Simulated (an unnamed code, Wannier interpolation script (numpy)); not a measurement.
# Strain and the Hall conductivities of YTe

Aim: follow the Hall conductivities of YTe as the cell is strained.

Calculated with the unnamed code; LDA, plane waves, spinors with spin–orbit coupling; Wannier interpolation.

The database entry behind the starting cell differs from later determinations by our own check (0.1 to 0.3 % short, probably kX units), so it need not match the best structure at ambient conditions.

### Step 1. The structure

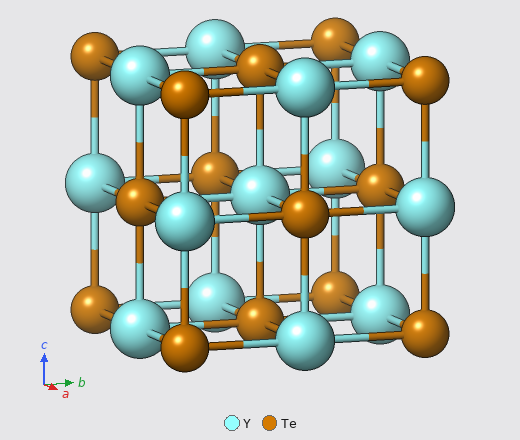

The starting structure, seen slightly off an axis (yttrium light teal, tellurium orange). This picture shows the conventional cell, with its axes. Some periodic images of atoms are drawn too.

The cell is taken from the Crystallography Open Database. 

### Step 2. The state with spin–orbit coupling, the unnamed code

A spin Hall current needs spin–orbit coupling here, so the states are spinors from the start. The run fixes the density and the energy scale for the windows of the Wannier step. A path through the zone is solved too, as a test for the model.

File input.yaml:

```yaml
crystal:
  lattice:
    - [0.0, 3.04, 3.04]
    - [3.04, 0.0, 3.04]
    - [3.04, 3.04, 0.0]
  atoms:
    - { symbol: "Y", position: [0.5, 0.5, 0.5] }
    - { symbol: Te, position: [0.0, 0.0, 0.0] }
kpoints:
  mp_grid: { grid: [6, 6, 6] }
  band_path:
    path:
      - [0.0, 0.0, 0.0]
      - [0.5, 0.0, 0.5]
      - [0.625, 0.25, 0.625]
      - [0.375, 0.375, 0.75]
      - [0.0, 0.0, 0.0]
      - [0.5, 0.5, 0.5]
    npoints: 15
scf:
  occupations: { method: fermi_dirac, width: 0.05 }
  n_extra_bands: 13
  max_iter: 120
hamiltonian:
  xc: lda
magnetization:
  noncollinear: true
  spin_orbit: true
output:
  write_bands: true
  eigenvalues: true
checkpoint:
  write: ck
```

Run with:

```bash
$ dft run input.yaml --threads 2 --pin off --max-ram 5120MiB --backend cpu --events-out ev --progress --plain --runs-dir out
```

Numbers of over 12 decimals in the logs are rounded to 6 here.

Output:

```text
scf.n_extra_bands = 13 over 27 filled bands (N_el = 27.0): the run solves 40 bands
Engine: dft, aarch64-unknown-linux-gnu
Pseudopotentials: kind: paw_fr
Pseudopotential: Y, paw_fr, valence charge 11, recommended cutoff 420 eV (normal), Y.paw#standard-fr
Pseudopotential: Te, paw_fr, valence charge 16, recommended cutoff 420 eV (normal), Te.paw#standard-fr
Functional definition: SPW92
[...]
k-point 0: bands = [... 23 lower, 10.2854, 10.2854, 10.2854, 11.8427, 11.8427, 11.8427, 11.8427, 11.8935, ... 9 higher]
  k-point 1: bands = [... 23 lower, 9.0615, 9.4101, 9.4101, 12.1549, 12.1549, 12.2558, 12.2558, 12.2765, ... 9 higher]
  k-point 2: bands = [... 23 lower, 8.1018, 8.4944, 8.4944, 12.6818, 12.6818, 13.1686, 13.1686, 13.1688, ... 9 higher]
  k-point 15: bands = [... 23 lower, 7.7367, 8.0776, 8.0776, 11.7962, 11.7962, 13.5829, 13.5829, 13.9243, ... 9 higher]
[key lines of the parts left out:]
SCF converged after 8 iterations
Magnetization: |M| = 0.0000 μB,  M = (+0.0000, +0.0000, +0.0000) μB
Free energy (F): -10578.890021 eV
Fermi energy:    12.169411 eV
```

It took 13 s on 2 threads of Arm Neoverse V2, shared host; peak memory 0.47 GiB; 25 s of CPU time.

Read from the output:

| Property | Result |
| --- | --- |
| Fermi energy | 12.17 eV |

The run, held to time reversal, converged; its Fermi energy lies at 12.17 eV on this program's zero.

### Step 3. The Wannier set

The dense sums are done on a tight-binding model made from this coarse mesh. The frozen window covers the Fermi energy, where the model has to be best; the outer window reaches high to give the trial orbitals states to project on.

Trial orbitals: Y 5s, Y 4d, Te 5s and Te 5p (20 spinor functions). The windows are counted from the Fermi energy of the run before: outer to 10.7 eV above it, frozen to 1.1 eV.

input.yaml, the sections that differ from step 2:

```yaml
kpoints:
  mp_grid: { grid: [6, 6, 6] }
checkpoint:
  read: ck
output:
  wannier:
    kmesh: [4, 4, 4]
    projections:
      - { species: "Y", l: s, shell: 5 }
      - { species: "Y", l: d, shell: 4 }
      - { species: Te, l: s, shell: 5 }
      - { species: Te, l: p, shell: 5 }
    seedname: w
    disentanglement: { window: [-1.32, 22.85], frozen_window: [-1.32, 13.25] }
# crystal, scf, hamiltonian, magnetization: as in step 2
```

Output:

```text
[...]
Crystal: 2 atoms, lattice volume = 56.189 Å³
Basis set: ecut = 420 eV, 1067 PW (Γ)
Bands: 40, of which v1, the nominal top of the filled ones, is band 27 counted from 1 (26 counted from 0)
Symmetry: 48 space group operations + 48 with time reversal
[...]
k-points: 16 of 216
Projection manifold: j_resolved (fully-relativistic pseudo-atomic orbitals)
[...]
k-point 0: bands = [... 23 lower, 10.2854, 10.2854, 10.2854, 11.8427, 11.8427, 11.8427, 11.8427, 11.8935, ... 9 higher]
  k-point 1: bands = [... 23 lower, 9.0615, 9.4101, 9.4101, 12.1549, 12.1549, 12.2558, 12.2558, 12.2765, ... 9 higher]
  k-point 2: bands = [... 23 lower, 8.1018, 8.4944, 8.4944, 12.6818, 12.6818, 13.1686, 13.1686, 13.1688, ... 9 higher]
  k-point 15: bands = [... 23 lower, 7.7367, 8.0776, 8.0776, 11.7962, 11.7962, 13.5829, 13.5829, 13.9243, ... 9 higher]
[key lines of the parts left out:]
SCF converged after 3 iterations
Magnetization: |M| = 0.0000 μB,  M = (+0.0000, +0.0000, +0.0000) μB
Free energy (F): -10578.890021 eV
Fermi energy:    12.169411 eV
```

Run time: 11 s. Hardware: 2 threads; peak memory 0.49 GiB.

The run warns that some states missed the solver's threshold; the test on the path below shows whether that reached the model.

The run wrote the overlaps, projections and energies for the next step.

### Step 4. Berry-phase sums

Now the model is summed over the zone. Several meshes show the convergence; the finer ones use the symmetry of the state to skip equivalent points.

A script picks the subspace from the projections, lowers the spread by a short descent, and takes spin and orbital operators from the orthonormalised projections. Pairs of states closer than 0.02 eV are damped in the spin and orbital sums (the key broadening serves the optics alone). Meshes are rounded to multiples of the Wannier mesh, and the results are averaged over the point group, which imposes its zeros and equalities. The tops of the windows are set anew from the energies on the Wannier mesh. 

File berry.in:

```
seed = w
model = projections
fermi_energy = 12.16941
temperature = 300
threads = 2
electrons = 9
meshes = 28 28 28  60 60 60  88 88 88
reduce_mesh = true
outer_window = -1.32 22.74
frozen_window = -1.32 13.50
subspace_iterations = 15
spread_steps = 150
start = atomic
broadening = 0.05
bands_file = bands.tsv
path = 0 0 0  0.5 0 0.5  0.625 0.25 0.625  0.375 0.375 0.75  0 0 0  0.5 0.5 0.5
check_window = 1.33
```

Run with:

```bash
$ python berry.py berry.in
```

Output:

```text
Wannier interpolation of Berry-phase quantities

 bands 50, functions 20, k-points 64 (4 4 4), neighbours 8
 states in the outer window: 26 to 30; frozen: 8 to 18
 subspace: Omega_I = 40.3226 A^2 after 15 iterations; least singular value of the projections 1.84e-08; spread descent 129 steps; share on the trial orbitals 0.9830
 total spread 52.2330 A^2
   n      centre (A)                     spread (A^2)
   1    3.0885    3.0568    2.9756     5.7687
   2    2.9898    3.0208    3.0988     5.7762
   3    3.0399    3.0401    3.0396     1.9606
   4    3.0401    3.0400    3.0404     1.9606
   5    3.0392    3.0398    3.0394     2.4792
   6    3.0409    3.0401    3.0405     2.4790
[...]
sums are averaged over 96 operations of the point group (48 with time reversal)
 Fermi level of the model for 9 electrons at 300 K: 12.1671 eV (-2 meV from the typed one)

 bands on the path within 1.33 eV of the Fermi level: miss against the run's own, r.m.s. 79.5 meV, largest 528 meV (646 levels)
 model ready after 6 s

 anomalous Hall conductivity at the Fermi level (S/cm)
   mesh            T = 0: yz          zx          xy    |  T: yz          zx          xy       seconds   points summed
   28   28   28          0.0         0.0         0.0  |         0.0         0.0         0.0       8.0     21952
   60   60   60          0.0         0.0         0.0  |         0.0         0.0         0.0       2.9      7680
   88   88   88          0.0         0.0         0.0  |         0.0         0.0         0.0       7.5     20992
 mesh 28 28 28: spin Hall z:xy x:yz y:zx     -84.9     -84.9     -84.9; orbital     202.0     202.0     202.0; Nernst   0.000   0.000   0.000
 mesh 60 60 60: spin Hall z:xy x:yz y:zx     -95.3     -95.3     -95.3; orbital     209.9     209.9     209.9; Nernst   0.000   0.000   0.000
 mesh 88 88 88: spin Hall z:xy x:yz y:zx     -90.9     -90.9     -90.9; orbital     208.9     208.9     208.9; Nernst   0.000   0.000   0.000
 largest part removed by the averaging on the shifted mesh 28 28 28 (noise of model and mesh): ahc 1, shc 30, ohc 34

 at the Fermi level, T = 300 K: states below 9.000, density of states 1.071 /eV a cell
[...]
plasma energies xx yy zz (eV):    6.020    6.020    6.020
[...]
spin Hall conductivity ((hbar/e) S/cm); rows current, columns field
   x         0.0        0.0        0.0
             0.0        0.0      -90.9
             0.0       90.9        0.0
   y         0.0        0.0       90.9
             0.0        0.0        0.0
           -90.9        0.0        0.0
   z         0.0      -90.9        0.0
            90.9        0.0        0.0
             0.0        0.0        0.0
 orbital (atom-centred) Hall conductivity ((hbar/e) S/cm); rows current, columns field
   x         0.0        0.0        0.0
             0.0        0.0      208.9
             0.0     -208.9        0.0
   y         0.0        0.0     -208.9
             0.0        0.0        0.0
           208.9        0.0        0.0
   z         0.0      208.9        0.0
          -208.9        0.0        0.0
             0.0        0.0        0.0
[...]
done after 24 s
```

Elapsed: 24 s, on 2 threads; peak memory 0.16 GiB; 44 s of CPU time.

The model misses the run's bands near the Fermi energy by more than 50 meV r.m.s. or 400 meV, so its sums are not taken as properties.

Numbers from this step:

```
least singular value of the projections            : 1.84e-8
miss along the path near the Fermi energy, r.m.s.  : 0.07951 eV
miss along the path near the Fermi energy, largest : 0.5278 eV
```

### Step 5. SCF on spinors, the unnamed code

The cell is changed (volume strain +0.060, counted from the unstrained cell), and the chain is run anew.

The cell differs from the one that the last finished run ended in (a 4.299 → 4.384 Å, b 4.299 → 4.384 Å, c 4.299 → 4.384 Å).

input.yaml, the sections that differ from step 3:

```yaml
crystal:
  lattice:
    - [0.0, 3.09962298, 3.09962298]
    - [3.09962298, 0.0, 3.09962298]
    - [3.09962298, 3.09962298, 0.0]
  atoms:
    - { symbol: "Y", position: [0.5, 0.5, 0.5] }
    - { symbol: Te, position: [0.0, 0.0, 0.0] }
kpoints:
  mp_grid: { grid: [6, 6, 6] }
  band_path:
    path:
      - [0.0, 0.0, 0.0]
      - [0.5, 0.0, 0.5]
      - [0.625, 0.25, 0.625]
      - [0.375, 0.375, 0.75]
      - [0.0, 0.0, 0.0]
      - [0.5, 0.5, 0.5]
    npoints: 15
output:
  write_bands: true
  eigenvalues: true
checkpoint:
  write: ck
# scf, hamiltonian, magnetization: as in step 3
```

Run with:

```bash
$ dft run input.yaml --threads 2 --pin off --max-ram 5120MiB --backend cpu --events-out ev --progress --plain --runs-dir out
```

Output:

```text
[...]
Crystal: 2 atoms, lattice volume = 59.560 Å³
Basis set: ecut = 420 eV, 1211 PW (Γ)
Bands: 40, of which v1, the nominal top of the filled ones, is band 27 counted from 1 (26 counted from 0)
Symmetry: 48 space group operations + 48 with time reversal
[...]
k-points: 16 of 216
Projection manifold: j_resolved (fully-relativistic pseudo-atomic orbitals)
[...]
k-point 0: bands = [... 23 lower, 9.4257, 9.4257, 9.4257, 11.0928, 11.0928, 11.0928, 11.0928, 11.1429, ... 9 higher]
  k-point 1: bands = [... 23 lower, 8.2967, 8.6461, 8.6461, 11.3504, 11.3504, 11.4760, 11.4760, 11.4928, ... 9 higher]
  k-point 2: bands = [... 23 lower, 7.4117, 7.8013, 7.8013, 11.8380, 11.8380, 12.3229, 12.3229, 12.3234, ... 9 higher]
  k-point 15: bands = [... 23 lower, 7.0393, 7.3700, 7.3700, 11.0263, 11.0263, 12.6163, 12.6163, 13.0085, ... 9 higher]
[key lines of the parts left out:]
SCF converged after 8 iterations
Magnetization: |M| = 0.0000 μB,  M = (+0.0000, +0.0000, +0.0000) μB
Free energy (F): -10578.815785 eV
Fermi energy:    11.378783 eV
```

Elapsed: 13 s, on 2 threads; peak memory 0.48 GiB.

Numbers from this step:

```
Fermi energy : 11.38 eV
```

The run, held to time reversal, converged; its Fermi energy lies at 11.38 eV on this program's zero.

### Step 6. Wannier functions

The Wannier step is made anew for this run.

Trial orbitals: Y 5s, Y 4d, Te 5s and Te 5p (20 spinor functions). The windows are counted from the Fermi energy of the run before: outer to 10.3 eV above it, frozen to 0.7 eV.

input.yaml, the sections that differ from step 5:

```yaml
kpoints:
  mp_grid: { grid: [6, 6, 6] }
checkpoint:
  read: ck
output:
  wannier:
    kmesh: [4, 4, 4]
    projections:
      - { species: "Y", l: s, shell: 5 }
      - { species: "Y", l: d, shell: 4 }
      - { species: Te, l: s, shell: 5 }
      - { species: Te, l: p, shell: 5 }
    seedname: w
    disentanglement: { window: [-1.91, 21.68], frozen_window: [-1.91, 12.03] }
# crystal, scf, hamiltonian, magnetization: as in step 5
```

Output:

```text
[...]
Crystal: 2 atoms, lattice volume = 59.560 Å³
Basis set: ecut = 420 eV, 1211 PW (Γ)
Bands: 40, of which v1, the nominal top of the filled ones, is band 27 counted from 1 (26 counted from 0)
Symmetry: 48 space group operations + 48 with time reversal
[...]
k-points: 16 of 216
Projection manifold: j_resolved (fully-relativistic pseudo-atomic orbitals)
[...]
k-point 0: bands = [... 23 lower, 9.4257, 9.4257, 9.4257, 11.0929, 11.0929, 11.0929, 11.0929, 11.1429, ... 9 higher]
  k-point 1: bands = [... 23 lower, 8.2967, 8.6461, 8.6461, 11.3504, 11.3504, 11.4760, 11.4760, 11.4928, ... 9 higher]
  k-point 2: bands = [... 23 lower, 7.4117, 7.8013, 7.8013, 11.8381, 11.8381, 12.3230, 12.3230, 12.3234, ... 9 higher]
  k-point 15: bands = [... 23 lower, 7.0393, 7.3700, 7.3700, 11.0263, 11.0263, 12.6164, 12.6164, 13.0085, ... 9 higher]
[key lines of the parts left out:]
SCF converged after 2 iterations
Magnetization: |M| = 0.0000 μB,  M = (+0.0000, +0.0000, +0.0000) μB
Free energy (F): -10578.815785 eV
Fermi energy:    11.378792 eV
```

Run time: 11 s. Hardware: 2 threads; peak memory 0.5 GiB; 21 s of CPU time.

The run warns that some states missed the solver's threshold; the test on the path below shows whether that reached the model.

The run wrote the overlaps, projections and energies for the next step.

### Step 7. Berry-phase sums

The script again builds its own model from the overlaps and sums it.

File berry.in:

```
seed = w
model = projections
fermi_energy = 11.37878
temperature = 300
threads = 2
electrons = 9
meshes = 28 28 28  60 60 60  88 88 88
reduce_mesh = true
outer_window = -1.91 21.52
frozen_window = -1.91 12.28
subspace_iterations = 15
spread_steps = 150
start = atomic
broadening = 0.1
bands_file = bands.tsv
path = 0 0 0  0.5 -0 0.5  0.625 0.25 0.625  0.375 0.375 0.75  0 0 0  0.5 0.5 0.5
check_window = 0.9
```

Run with:

```bash
$ python berry.py berry.in
```

Output:

```text
Wannier interpolation of Berry-phase quantities

 bands 52, functions 20, k-points 64 (4 4 4), neighbours 8
 states in the outer window: 26 to 32; frozen: 8 to 18
 subspace: Omega_I = 40.8609 A^2 after 15 iterations; least singular value of the projections 3.40e-01; spread descent 64 steps; share on the trial orbitals 0.9903
 total spread 46.5490 A^2
   n      centre (A)                     spread (A^2)
   1    3.1010    3.1008    3.0984     4.3036
   2    3.0982    3.0985    3.1008     4.3036
   3    3.0996    3.0996    3.0996     1.9640
   4    3.0996    3.0997    3.0996     1.9640
   5    3.1024    3.0996    3.0987     2.5518
   6    3.0969    3.0996    3.1005     2.5518
[...]
sums are averaged over 96 operations of the point group (48 with time reversal)
 Fermi level of the model for 9 electrons at 300 K: 11.3756 eV (-3 meV from the typed one)

 bands on the path within 0.9 eV of the Fermi level: miss against the run's own, r.m.s. 71.5 meV, largest 468 meV (510 levels)
 model ready after 4 s

 anomalous Hall conductivity at the Fermi level (S/cm)
   mesh            T = 0: yz          zx          xy    |  T: yz          zx          xy       seconds   points summed
   28   28   28          0.0         0.0         0.0  |         0.0         0.0         0.0       7.9     21952
   60   60   60          0.0         0.0         0.0  |         0.0         0.0         0.0       2.9      7680
   88   88   88          0.0         0.0         0.0  |         0.0         0.0         0.0       7.5     20992
 mesh 28 28 28: spin Hall z:xy x:yz y:zx    -118.1    -118.1    -118.1; orbital     169.6     169.6     169.6; Nernst   0.000   0.000   0.000
 mesh 60 60 60: spin Hall z:xy x:yz y:zx    -133.6    -133.6    -133.6; orbital     174.8     174.8     174.8; Nernst   0.000   0.000   0.000
 mesh 88 88 88: spin Hall z:xy x:yz y:zx    -129.5    -129.5    -129.5; orbital     172.6     172.6     172.6; Nernst   0.000   0.000   0.000
 largest part removed by the averaging on the shifted mesh 28 28 28 (noise of model and mesh): ahc 0, shc 17, ohc 22

 at the Fermi level, T = 300 K: states below 9.000, density of states 1.171 /eV a cell
[...]
plasma energies xx yy zz (eV):    5.737    5.737    5.737
[...]
spin Hall conductivity ((hbar/e) S/cm); rows current, columns field
   x         0.0        0.0        0.0
             0.0        0.0     -129.5
             0.0      129.5        0.0
   y         0.0        0.0      129.5
             0.0        0.0        0.0
          -129.5        0.0        0.0
   z         0.0     -129.5        0.0
           129.5        0.0        0.0
             0.0        0.0        0.0
 orbital (atom-centred) Hall conductivity ((hbar/e) S/cm); rows current, columns field
   x         0.0        0.0        0.0
             0.0        0.0      172.6
             0.0     -172.6        0.0
   y         0.0        0.0     -172.6
             0.0        0.0        0.0
           172.6        0.0        0.0
   z         0.0      172.6        0.0
          -172.6        0.0        0.0
             0.0        0.0        0.0
[...]
done after 23 s
```

The job ended after 23 s (2 threads; peak memory 0.16 GiB).

The model misses the run's bands near the Fermi energy by more than 50 meV r.m.s. or 400 meV, so its sums are not taken as properties.

Read from the output:

```yaml
least_singular_value_of_the_projections: 0.3402
miss_along_the_path_near_the_fermi_energy_r_m_s: 0.07150 eV
miss_along_the_path_near_the_fermi_energy_largest: 0.4681 eV
```

### Step 8. The state with spin–orbit coupling, the unnamed code

The cell is changed (volume strain +0.030, counted from the unstrained cell), and the chain is run anew.

The cell differs from the one that the last finished run ended in (a 4.384 → 4.342 Å, b 4.384 → 4.342 Å, c 4.384 → 4.342 Å).

input.yaml, the sections that differ from step 6:

```yaml
crystal:
  lattice:
    - [0.0, 3.07010097, 3.07010097]
    - [3.07010097, 0.0, 3.07010097]
    - [3.07010097, 3.07010097, 0.0]
  atoms:
    - { symbol: "Y", position: [0.5, 0.5, 0.5] }
    - { symbol: Te, position: [0.0, 0.0, 0.0] }
kpoints:
  mp_grid: { grid: [6, 6, 6] }
  band_path:
    path:
      - [0.0, 0.0, 0.0]
      - [0.5, 0.0, 0.5]
      - [0.625, 0.25, 0.625]
      - [0.375, 0.375, 0.75]
      - [0.0, 0.0, 0.0]
      - [0.5, 0.5, 0.5]
    npoints: 15
output:
  write_bands: true
  eigenvalues: true
checkpoint:
  write: ck
# scf, hamiltonian, magnetization: as in step 6
```

Run with:

```bash
$ dft run input.yaml --threads 2 --pin off --max-ram 5120MiB --backend cpu --events-out ev --progress --plain --runs-dir out
```

Output:

```text
[...]
Crystal: 2 atoms, lattice volume = 57.875 Å³
Basis set: ecut = 420 eV, 1139 PW (Γ)
Bands: 40, of which v1, the nominal top of the filled ones, is band 27 counted from 1 (26 counted from 0)
Symmetry: 48 space group operations + 48 with time reversal
[...]
k-points: 16 of 216
Projection manifold: j_resolved (fully-relativistic pseudo-atomic orbitals)
[...]
k-point 0: bands = [... 23 lower, 9.8426, 9.8426, 9.8426, 11.4582, 11.4582, 11.4582, 11.4582, 11.5086, ... 9 higher]
  k-point 1: bands = [... 23 lower, 8.6682, 9.0172, 9.0172, 11.7424, 11.7424, 11.8559, 11.8559, 11.8744, ... 9 higher]
  k-point 2: bands = [... 23 lower, 7.7470, 8.1381, 8.1381, 12.2488, 12.2488, 12.7351, 12.7351, 12.7354, ... 9 higher]
  k-point 15: bands = [... 23 lower, 7.3774, 7.7132, 7.7132, 11.4007, 11.4007, 13.0863, 13.0863, 13.4546, ... 9 higher]
[key lines of the parts left out:]
SCF converged after 8 iterations
Magnetization: |M| = 0.0000 μB,  M = (+0.0000, +0.0000, +0.0000) μB
Free energy (F): -10578.861703 eV
Fermi energy:    11.763806 eV
```

It took 13 s on 2 threads; peak memory 0.47 GiB; 25 s of CPU time.

Numbers from this step:

- Fermi energy: 11.76 eV

The run, held to time reversal, converged; its Fermi energy lies at 11.76 eV on this program's zero.

[end of part 1 of 2]

[Logs and program files are shortened in this print: banners, set-up blocks, solver, clock and traceback lines can be left out without a mark of their own.]

[Logs are printed without paths, hosts, clocks, repeated set-up lines and the standing remarks that a program may print on its own settings, such as how far it seeks lower states.]

[Hosts, paths, dates, database ids (printed as entryN), source tags and the programs' standing remarks are cut or masked in the printed files.]

[Where a cell is said to come from a database of computed structures, the database is the Materials Project.]

[Lattice constants of own cells that a recipe calls measured were typed without a cited source.]
